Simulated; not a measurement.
# Si16O3: geometry relaxation (part 2 of 4)

Continued. System: Si16O3 (slab, 19 atoms in the cell). Method: DFT PBE+D3(BJ), scalar-relativistic, plane waves, PAW, no spin polarisation; cutoff 420 eV, 2×3×1 k-mesh, Gaussian smearing of 0.05 eV. The structure derives from an entry of the Crystallography Open Database. The input holds or restrains some coordinates. It belongs to a series of runs on one base structure; here: 1 O3 a cell, tilted, over a bridge Si-Si site.

Geometry of the input (Å; fractional positions):
```
7.6672  0.0000  0.0000
0.0000  5.4215  0.0000
0.0000  0.0000  25.4334
Si 0.2500  0.0000  0.3145
Si 0.7500  0.0000  0.3145
Si 0.5000  0.2500  0.3145
Si 0.0000  0.2500  0.3145
Si 0.5000  0.5000  0.3899
Si 0.0000  0.5000  0.3899
Si 0.7500  0.7500  0.3899
Si 0.2500  0.7500  0.3899
Si 0.7500  0.0037  0.4658
Si 0.2500  0.0037  0.4658
Si 0.0000  0.2463  0.4658
Si 0.5000  0.2463  0.4658
Si 0.0000  0.5081  0.5371
Si 0.5000  0.5081  0.5371
Si 0.2500  0.7419  0.5371
Si 0.7500  0.7419  0.5371
O  0.2647  0.8513  0.6803
O  0.3802  0.8164  0.6404
O  0.3750  0.6250  0.6142
```

**The program's output, continued**
```
relax step  10: F+E_penalty+E_count = -11865.28489636 eV  Δ(F+E_penalty+E_count) = -1.908e-1 eV  max|allowed force component| = 1.997e0 eV/Å  Δτ_max = 0.1927 Å  (16 SCF iters, dr2 threshold 1.00e-4 eV, accepted)
SCF 11 converged in 13 iterations: F = -11865.576713 eV  dr2 = 4.73e-5
relax step  11: F+E_penalty+E_count = -11865.57671284 eV  Δ(F+E_penalty+E_count) = -2.918e-1 eV  max|allowed force component| = 1.650e0 eV/Å  Δτ_max = 0.1952 Å  (13 SCF iters, dr2 threshold 1.00e-4 eV, accepted)
SCF 12 converged in 13 iterations: F = -11866.106485 eV  dr2 = 2.88e-5
relax step  12: F+E_penalty+E_count = -11866.10648463 eV  Δ(F+E_penalty+E_count) = -5.298e-1 eV  max|allowed force component| = 1.880e0 eV/Å  Δτ_max = 0.1952 Å  (13 SCF iters, dr2 threshold 1.00e-4 eV, accepted)
SCF 13 converged in 14 iterations: F = -11866.711953 eV  dr2 = 7.54e-5
relax step  13: F+E_penalty+E_count = -11866.71195337 eV  Δ(F+E_penalty+E_count) = -6.055e-1 eV  max|allowed force component| = 2.143e0 eV/Å  Δτ_max = 0.1998 Å  (14 SCF iters, dr2 threshold 1.00e-4 eV, accepted)
SCF 14 converged in 12 iterations: F = -11867.217955 eV  dr2 = 1.24e-5
relax step  14: F+E_penalty+E_count = -11867.21795517 eV  Δ(F+E_penalty+E_count) = -5.060e-1 eV  max|allowed force component| = 1.114e0 eV/Å  Δτ_max = 0.1950 Å  (12 SCF iters, dr2 threshold 1.00e-4 eV, accepted)
SCF 15 converged in 13 iterations: F = -11867.381934 eV  dr2 = 2.95e-5
relax step  15: F+E_penalty+E_count = -11867.38193381 eV  Δ(F+E_penalty+E_count) = -1.640e-1 eV  max|allowed force component| = 1.153e0 eV/Å  Δτ_max = 0.1947 Å  (13 SCF iters, dr2 threshold 1.00e-4 eV, accepted)
SCF 16 converged in 9 iterations: F = -11867.510690 eV  dr2 = 2.16e-5
relax step  16: F+E_penalty+E_count = -11867.51069048 eV  Δ(F+E_penalty+E_count) = -1.288e-1 eV  max|allowed force component| = 4.747e-1 eV/Å  Δτ_max = 0.1947 Å  (9 SCF iters, dr2 threshold 1.00e-4 eV, accepted)
SCF 17 converged in 11 iterations: F = -11867.567125 eV  dr2 = 1.10e-6
relax step  17: F+E_penalty+E_count = -11867.56712453 eV  Δ(F+E_penalty+E_count) = -5.643e-2 eV  max|allowed force component| = 2.428e-1 eV/Å  Δτ_max = 0.1941 Å  (11 SCF iters, dr2 threshold 3.82e-5 eV, accepted)
SCF 18 converged in 10 iterations: F = -11867.608145 eV  dr2 = 4.28e-6
relax step  18: F+E_penalty+E_count = -11867.60814451 eV  Δ(F+E_penalty+E_count) = -4.102e-2 eV  max|allowed force component| = 2.686e-1 eV/Å  Δτ_max = 0.1950 Å  (10 SCF iters, dr2 threshold 1.00e-5 eV, accepted)
SCF 19 converged in 10 iterations: F = -11867.653315 eV  dr2 = 7.48e-6
relax step  19: F+E_penalty+E_count = -11867.65331459 eV  Δ(F+E_penalty+E_count) = -4.517e-2 eV  max|allowed force component| = 2.301e-1 eV/Å  Δτ_max = 0.1916 Å  (10 SCF iters, dr2 threshold 1.89e-5 eV, accepted)
SCF 20 converged in 7 iterations: F = -11867.699096 eV  dr2 = 3.35e-6
relax step  20: F+E_penalty+E_count = -11867.69909575 eV  Δ(F+E_penalty+E_count) = -4.578e-2 eV  max|allowed force component| = 6.714e-1 eV/Å  Δτ_max = 0.1950 Å  (7 SCF iters, dr2 threshold 3.88e-5 eV, accepted)
SCF 21 converged in 6 iterations: F = -11867.761702 eV  dr2 = 5.72e-5
relax step  21: F+E_penalty+E_count = -11867.76170205 eV  Δ(F+E_penalty+E_count) = -6.261e-2 eV  max|allowed force component| = 6.634e-1 eV/Å  Δτ_max = 0.1964 Å  (6 SCF iters, dr2 threshold 1.00e-4 eV, accepted)
SCF 22 converged in 6 iterations: F = -11867.848522 eV  dr2 = 4.66e-5
relax step  22: F+E_penalty+E_count = -11867.84852171 eV  Δ(F+E_penalty+E_count) = -8.682e-2 eV  max|allowed force component| = 5.356e-1 eV/Å  Δτ_max = 0.1979 Å  (6 SCF iters, dr2 threshold 1.00e-4 eV, accepted)
SCF 23 converged in 6 iterations: F = -11867.943333 eV  dr2 = 8.38e-5
relax step  23: F+E_penalty+E_count = -11867.94333348 eV  Δ(F+E_penalty+E_count) = -9.481e-2 eV  max|allowed force component| = 4.674e-1 eV/Å  Δτ_max = 0.1948 Å  (6 SCF iters, dr2 threshold 1.00e-4 eV, accepted)
SCF 24 converged in 7 iterations: F = -11868.055222 eV  dr2 = 9.21e-5
relax step  24: F+E_penalty+E_count = -11868.05522178 eV  Δ(F+E_penalty+E_count) = -1.119e-1 eV  max|allowed force component| = 4.853e-1 eV/Å  Δτ_max = 0.1991 Å  (7 SCF iters, dr2 threshold 1.00e-4 eV, accepted)
SCF 25 converged in 7 iterations: F = -11868.197333 eV  dr2 = 9.31e-5
relax step  25: F+E_penalty+E_count = -11868.19733282 eV  Δ(F+E_penalty+E_count) = -1.421e-1 eV  max|allowed force component| = 5.262e-1 eV/Å  Δτ_max = 0.1948 Å  (7 SCF iters, dr2 threshold 1.00e-4 eV, accepted)
SCF 26 converged in 7 iterations: F = -11868.383588 eV  dr2 = 4.55e-5
relax step  26: F+E_penalty+E_count = -11868.38358819 eV  Δ(F+E_penalty+E_count) = -1.863e-1 eV  max|allowed force component| = 5.181e-1 eV/Å  Δτ_max = 0.1967 Å  (7 SCF iters, dr2 threshold 1.00e-4 eV, accepted)
SCF 27 converged in 7 iterations: F = -11868.609158 eV  dr2 = 7.06e-5
relax step  27: F+E_penalty+E_count = -11868.60915835 eV  Δ(F+E_penalty+E_count) = -2.256e-1 eV  max|allowed force component| = 6.807e-1 eV/Å  Δτ_max = 0.1948 Å  (7 SCF iters, dr2 threshold 1.00e-4 eV, accepted)
SCF 28 converged in 6 iterations: F = -11868.854447 eV  dr2 = 6.43e-5
relax step  28: F+E_penalty+E_count = -11868.85444728 eV  Δ(F+E_penalty+E_count) = -2.453e-1 eV  max|allowed force component| = 5.941e-1 eV/Å  Δτ_max = 0.1947 Å  (6 SCF iters, dr2 threshold 1.00e-4 eV, accepted)
SCF 29 converged in 6 iterations: F = -11869.227578 eV  dr2 = 1.94e-5
relax step  29: F+E_penalty+E_count = -11869.22757846 eV  Δ(F+E_penalty+E_count) = -3.731e-1 eV  max|allowed force component| = 1.335e0 eV/Å  Δτ_max = 0.1959 Å  (6 SCF iters, dr2 threshold 1.00e-4 eV, accepted)
SCF 30 converged in 7 iterations: F = -11869.680649 eV  dr2 = 2.75e-5
relax step  30: F+E_penalty+E_count = -11869.68064919 eV  Δ(F+E_penalty+E_count) = -4.531e-1 eV  max|allowed force component| = 1.742e0 eV/Å  Δτ_max = 0.1922 Å  (7 SCF iters, dr2 threshold 1.00e-4 eV, accepted)
SCF 31 converged in 12 iterations: F = -11870.281443 eV  dr2 = 3.17e-6
relax step  31: F+E_penalty+E_count = -11870.28144328 eV  Δ(F+E_penalty+E_count) = -6.008e-1 eV  max|allowed force component| = 1.848e0 eV/Å  Δτ_max = 0.1959 Å  (12 SCF iters, dr2 threshold 1.00e-4 eV, accepted)
SCF 32 converged in 10 iterations: F = -11870.853877 eV  dr2 = 1.17e-5
relax step  32: F+E_penalty+E_count = -11870.85387744 eV  Δ(F+E_penalty+E_count) = -5.724e-1 eV  max|allowed force component| = 1.443e0 eV/Å  Δτ_max = 0.1960 Å  (10 SCF iters, dr2 threshold 1.00e-4 eV, accepted)
SCF 33 converged in 8 iterations: F = -11871.240014 eV  dr2 = 3.86e-5
relax step  33: F+E_penalty+E_count = -11871.24001409 eV  Δ(F+E_penalty+E_count) = -3.861e-1 eV  max|allowed force component| = 1.139e0 eV/Å  Δτ_max = 0.2000 Å  (8 SCF iters, dr2 threshold 1.00e-4 eV, accepted)
SCF 34 converged in 7 iterations: F = -11871.591287 eV  dr2 = 2.26e-5
relax step  34: F+E_penalty+E_count = -11871.59128684 eV  Δ(F+E_penalty+E_count) = -3.513e-1 eV  max|allowed force component| = 9.531e-1 eV/Å  Δτ_max = 0.1948 Å  (7 SCF iters, dr2 threshold 1.00e-4 eV, accepted)
SCF 35 converged in 7 iterations: F = -11871.956977 eV  dr2 = 3.58e-5
relax step  35: F+E_penalty+E_count = -11871.95697740 eV  Δ(F+E_penalty+E_count) = -3.657e-1 eV  max|allowed force component| = 6.650e-1 eV/Å  Δτ_max = 0.1949 Å  (7 SCF iters, dr2 threshold 1.00e-4 eV, accepted)
SCF 36 converged in 6 iterations: F = -11871.958679 eV  dr2 = 6.75e-5
relax step  36: F+E_penalty+E_count = -11871.95867921 eV  Δ(F+E_penalty+E_count) = -1.702e-3 eV  max|allowed force component| = 2.486e0 eV/Å  Δτ_max = 0.1959 Å  (6 SCF iters, dr2 threshold 1.00e-4 eV, accepted)
SCF 37 converged in 7 iterations: F = -11872.183668 eV  dr2 = 3.55e-5
relax step  37: F+E_penalty+E_count = -11872.18366841 eV  Δ(F+E_penalty+E_count) = -2.250e-1 eV  max|allowed force component| = 5.674e-1 eV/Å  Δτ_max = 0.2000 Å  (7 SCF iters, dr2 threshold 1.00e-4 eV, accepted)
SCF 38 converged in 7 iterations: F = -11872.265379 eV  dr2 = 5.69e-6
relax step  38: F+E_penalty+E_count = -11872.26537943 eV  Δ(F+E_penalty+E_count) = -8.171e-2 eV  max|allowed force component| = 2.761e-1 eV/Å  Δτ_max = 0.2000 Å  (7 SCF iters, dr2 threshold 2.01e-5 eV, accepted)
SCF 39 converged in 9 iterations: F = -11872.320786 eV  dr2 = 5.44e-7
relax step  39: F+E_penalty+E_count = -11872.32078562 eV  Δ(F+E_penalty+E_count) = -5.541e-2 eV  max|allowed force component| = 1.926e-1 eV/Å  Δτ_max = 0.2000 Å  (9 SCF iters, dr2 threshold 4.77e-6 eV, accepted)
SCF 40 converged in 8 iterations: F = -11872.382728 eV  dr2 = 2.45e-6
relax step  40: F+E_penalty+E_count = -11872.38272826 eV  Δ(F+E_penalty+E_count) = -6.194e-2 eV  max|allowed force component| = 4.417e-1 eV/Å  Δτ_max = 0.1952 Å  (8 SCF iters, dr2 threshold 8.79e-6 eV, accepted)
SCF 41 converged in 7 iterations: F = -11872.479868 eV  dr2 = 2.95e-5
relax step  41: F+E_penalty+E_count = -11872.47986848 eV  Δ(F+E_penalty+E_count) = -9.714e-2 eV  max|allowed force component| = 6.177e-1 eV/Å  Δτ_max = 0.1953 Å  (7 SCF iters, dr2 threshold 9.49e-5 eV, accepted)
SCF 42 converged in 7 iterations: F = -11872.641993 eV  dr2 = 1.50e-5
relax step  42: F+E_penalty+E_count = -11872.64199270 eV  Δ(F+E_penalty+E_count) = -1.621e-1 eV  max|allowed force component| = 6.278e-1 eV/Å  Δτ_max = 0.1949 Å  (7 SCF iters, dr2 threshold 1.00e-4 eV, accepted)
SCF 43 converged in 6 iterations: F = -11872.783027 eV  dr2 = 7.28e-5
relax step  43: F+E_penalty+E_count = -11872.78302705 eV  Δ(F+E_penalty+E_count) = -1.410e-1 eV  max|allowed force component| = 5.475e-1 eV/Å  Δτ_max = 0.1944 Å  (6 SCF iters, dr2 threshold 1.00e-4 eV, accepted)
SCF 44 converged in 7 iterations: F = -11872.882496 eV  dr2 = 1.45e-5
relax step  44: F+E_penalty+E_count = -11872.88249641 eV  Δ(F+E_penalty+E_count) = -9.947e-2 eV  max|allowed force component| = 3.835e-1 eV/Å  Δτ_max = 0.1949 Å  (7 SCF iters, dr2 threshold 1.00e-4 eV, accepted)
SCF 45 converged in 7 iterations: F = -11872.936124 eV  dr2 = 2.58e-5
relax step  45: F+E_penalty+E_count = -11872.93612431 eV  Δ(F+E_penalty+E_count) = -5.363e-2 eV  max|allowed force component| = 3.903e-1 eV/Å  Δτ_max = 0.1948 Å  (7 SCF iters, dr2 threshold 7.21e-5 eV, accepted)
SCF 46 converged in 7 iterations: F = -11872.963491 eV  dr2 = 6.78e-5
relax step  46: F+E_penalty+E_count = -11872.96349080 eV  Δ(F+E_penalty+E_count) = -2.737e-2 eV  max|allowed force component| = 3.550e-1 eV/Å  Δτ_max = 0.1821 Å  (7 SCF iters, dr2 threshold 7.47e-5 eV, accepted)
SCF 47 converged in 6 iterations: F = -11872.983182 eV  dr2 = 7.09e-5
relax step  47: F+E_penalty+E_count = -11872.98318243 eV  Δ(F+E_penalty+E_count) = -1.969e-2 eV  max|allowed force component| = 1.676e-1 eV/Å  Δτ_max = 0.0888 Å  (6 SCF iters, dr2 threshold 1.00e-4 eV, accepted)
SCF 48 converged in 8 iterations: F = -11872.994867 eV  dr2 = 4.80e-7
relax step  48: F+E_penalty+E_count = -11872.99486704 eV  Δ(F+E_penalty+E_count) = -1.168e-2 eV  max|allowed force component| = 1.922e-1 eV/Å  Δτ_max = 0.1030 Å  (8 SCF iters, dr2 threshold 6.26e-6 eV, accepted)
SCF 49 converged in 8 iterations: F = -11873.005092 eV  dr2 = 1.69e-6
relax step  49: F+E_penalty+E_count = -11873.00509229 eV  Δ(F+E_penalty+E_count) = -1.023e-2 eV  max|allowed force component| = 2.453e-1 eV/Å  Δτ_max = 0.2000 Å  (8 SCF iters, dr2 threshold 8.23e-6 eV, accepted)
SCF 50 converged in 5 iterations: F = -11873.014121 eV  dr2 = 1.45e-5
relax step  50: F+E_penalty+E_count = -11873.01412097 eV  Δ(F+E_penalty+E_count) = -9.029e-3 eV  max|allowed force component| = 3.399e-1 eV/Å  Δτ_max = 0.1208 Å  (5 SCF iters, dr2 threshold 6.02e-5 eV, accepted)
SCF 51 converged in 5 iterations: F = -11873.018642 eV  dr2 = 2.89e-5
relax step  51: F+E_penalty+E_count = -11873.01864160 eV  Δ(F+E_penalty+E_count) = -4.521e-3 eV  max|allowed force component| = 1.459e-1 eV/Å  Δτ_max = 0.1154 Å  (5 SCF iters, dr2 threshold 1.00e-4 eV, accepted)
SCF 52 converged in 6 iterations: F = -11873.020945 eV  dr2 = 2.18e-6
relax step  52: F+E_penalty+E_count = -11873.02094505 eV  Δ(F+E_penalty+E_count) = -2.303e-3 eV  max|allowed force component| = 8.190e-2 eV/Å  Δτ_max = 0.0700 Å  (6 SCF iters, dr2 threshold 3.93e-6 eV, accepted)
SCF iter   1: F=—  HF=-11873.025198 eV  |F-HF|=—  |Δ(HF+E_count)|=         —  Δρ=1.17e-3  dr2=1.13e-2  ethr=1.97e-4  p=-0.273 e·Å  D=-4.66e-2 V/Å  ΔV_dip=1.19 eV  dr2_dipole=5.35e-5  V_vac-E_F(+/−)=6.10/4.92 eV  ⟨swp⟩=2.8  Hψ=498  notcnv=0  defer=56
efield: sawtooth ramp at fractional position 0.9774 (handed on by an earlier solve), width 0.0400; the density the first Hamiltonian is built on has a dipole p = -0.273 e·Å; the dipole correction subtracts the counter field D = -4.66e-2 V/Å, which shifts the + side's vacuum level by +1.19 eV against the − side's; the planar-averaged density in the ramp window peaks in size at 3.2e-7 e/Å³
preconditioner: auto → LDOS  [metal: Δε(μ)=0.029 eV  Ē_g=7.447 eV  σ=0.050 eV  W_gap=0.31  n_scr=108 (ndim 8)  ℏωp=10.0 eV  f_vac=0.579  D(μ)=20.40/eV (n_scr^D=112)  β→1.0]
SCF iter   2: F=—  HF=-11873.023586 eV  |F-HF|=—  |Δ(HF+E_count)|=   1.61e-3  Δρ=6.20e-4  dr2=4.99e-3  ethr=1.37e-5  p=-0.280 e·Å  D=-4.79e-2 V/Å  ΔV_dip=1.22 eV  dr2_dipole=1.58e-5  V_vac-E_F(+/−)=6.13/4.92 eV  ⟨swp⟩=2.0  Hψ=429  notcnv=0  defer=56
SCF iter   3: F=—  HF=-11873.021709 eV  |F-HF|=—  |Δ(HF+E_count)|=   1.88e-3  Δρ=8.25e-5  dr2=8.76e-5  ethr=6.09e-6  p=-0.273 e·Å  D=-4.67e-2 V/Å  ΔV_dip=1.19 eV  dr2_dipole=2.66e-6  V_vac-E_F(+/−)=6.10/4.92 eV  ⟨swp⟩=2.0  Hψ=329  notcnv=0  defer=56
SCF iter   4: F=—  HF=-11873.021701 eV  |F-HF|=—  |Δ(HF+E_count)|=   8.09e-6  Δρ=2.72e-5  dr2=1.93e-5  ethr=1.07e-7  p=-0.274 e·Å  D=-4.69e-2 V/Å  ΔV_dip=1.19 eV  dr2_dipole=2.11e-7  V_vac-E_F(+/−)=6.11/4.92 eV  ⟨swp⟩=3.0  Hψ=351  notcnv=0  defer=56
SCF iter   5: F=—  HF=-11873.021700 eV  |F-HF|=—  |Δ(HF+E_count)|=   7.40e-7  Δρ=1.09e-5  dr2=5.00e-6  ethr=2.36e-8  p=-0.273 e·Å  D=-4.68e-2 V/Å  ΔV_dip=1.19 eV  dr2_dipole=3.58e-7  V_vac-E_F(+/−)=6.11/4.92 eV  ⟨swp⟩=2.0  Hψ=322  notcnv=0  defer=56
SCF iter   6: F=—  HF=-11873.021700 eV  |F-HF|=—  |Δ(HF+E_count)|=   1.81e-7  Δρ=7.29e-6  dr2=1.83e-6  ethr=6.10e-9  p=-0.274 e·Å  D=-4.68e-2 V/Å  ΔV_dip=1.19 eV  dr2_dipole=1.10e-7  V_vac-E_F(+/−)=6.11/4.92 eV  ⟨swp⟩=2.8  Hψ=335  notcnv=0  defer=56
SCF iter   7: F=—  HF=-11873.021700 eV  |F-HF|=—  |Δ(HF+E_count)|=   4.04e-8  Δρ=4.51e-6  dr2=4.68e-7  ethr=2.23e-9  p=-0.274 e·Å  D=-4.68e-2 V/Å  ΔV_dip=1.19 eV  dr2_dipole=7.82e-9  V_vac-E_F(+/−)=6.11/4.92 eV  ⟨swp⟩=2.8  Hψ=335  notcnv=0  defer=56
SCF iter   8: F=-11873.021700 eV  HF=-11873.021700 eV  |F-HF|=5.88e-9  |Δ(HF+E_count)|=   9.81e-8  Δρ=2.01e-6  dr2=9.75e-8  ethr=1.22e-10  p=-0.274 e·Å  D=-4.68e-2 V/Å  ΔV_dip=1.19 eV  dr2_dipole=1.40e-9  V_vac-E_F(+/−)=6.11/4.92 eV  ⟨swp⟩=18.0  Hψ=2329  notcnv=0
WARN: dispersion: an atom stands within reach of a switch of its C6 between two reference coordination numbers of its element: through that C6 alone, e_disp changes by 0.025 eV or more while the distances to its neighbours run over a stretch of 0.05 Å that contains this geometry (sites counted from 0 in the run's list of atoms or, in a supercell that it derives, in that cell's: here a list of 19) — site 12 (Si): coordination number 3.451 (about 3.24 to 3.66 with every neighbour 0.05 Å farther or nearer), switch near 3.404 between the references 3.868 (weight 0.59) and 2.941 (weight 0.41), e_disp changing by some 0.03 eV; site 15 (Si): coordination number 3.389 (about 3.21 to 3.57 with every neighbour 0.05 Å farther or nearer), switch near 3.404 between the references 2.941 (weight 0.53) and 3.868 (weight 0.47), e_disp changing by some 0.03 eV; some 0.06 eV in sum. This is how the published method behaves, and the energy and the forces stay consistent. Where you compare this geometry's total energy with another's, compare their components.e_disp too, and, where the geometries are yours to choose, keep both on one side of the switch, which a site's coordination number tells: a relaxation that ends in reach of it can search the other side under relax.adjacent_minimum: search, except where no move that the cell, the constraints and the symmetry allow carries the atom there
SCF 53 converged in 8 iterations: F = -11873.021700 eV  dr2 = 9.75e-8
relax step  53: F+E_penalty+E_count = -11873.02170022 eV  Δ(F+E_penalty+E_count) = -7.552e-4 eV  max|allowed force component| = 1.766e-2 eV/Å  Δτ_max = 0.0351 Å  (8 SCF iters, accepted)
```

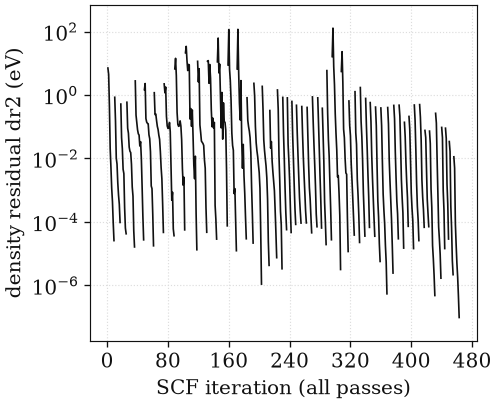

*Convergence of the self-consistent field: density residual dr2 against the SCF iteration. The dotted lines part the SCF passes of the relaxation: geometry steps, rejected trials and re-solves on a re-selected basis.*

The 53 passes take 5 to 16 iterations each, 463 in all.

Timing: the PBE+D3(BJ) relaxation behind this (19 atoms in its input) took 15 min on 2 threads of AMD EPYC 7R43 (Zen 3), with a peak memory of 1.2 GiB. Command: `dft run input.yaml --threads 2 --pin off --max-ram 5120MiB --backend cpu --events-out ev --progress --plain --runs-dir out`. The host was shared, so the time is rough. The program was a development build.
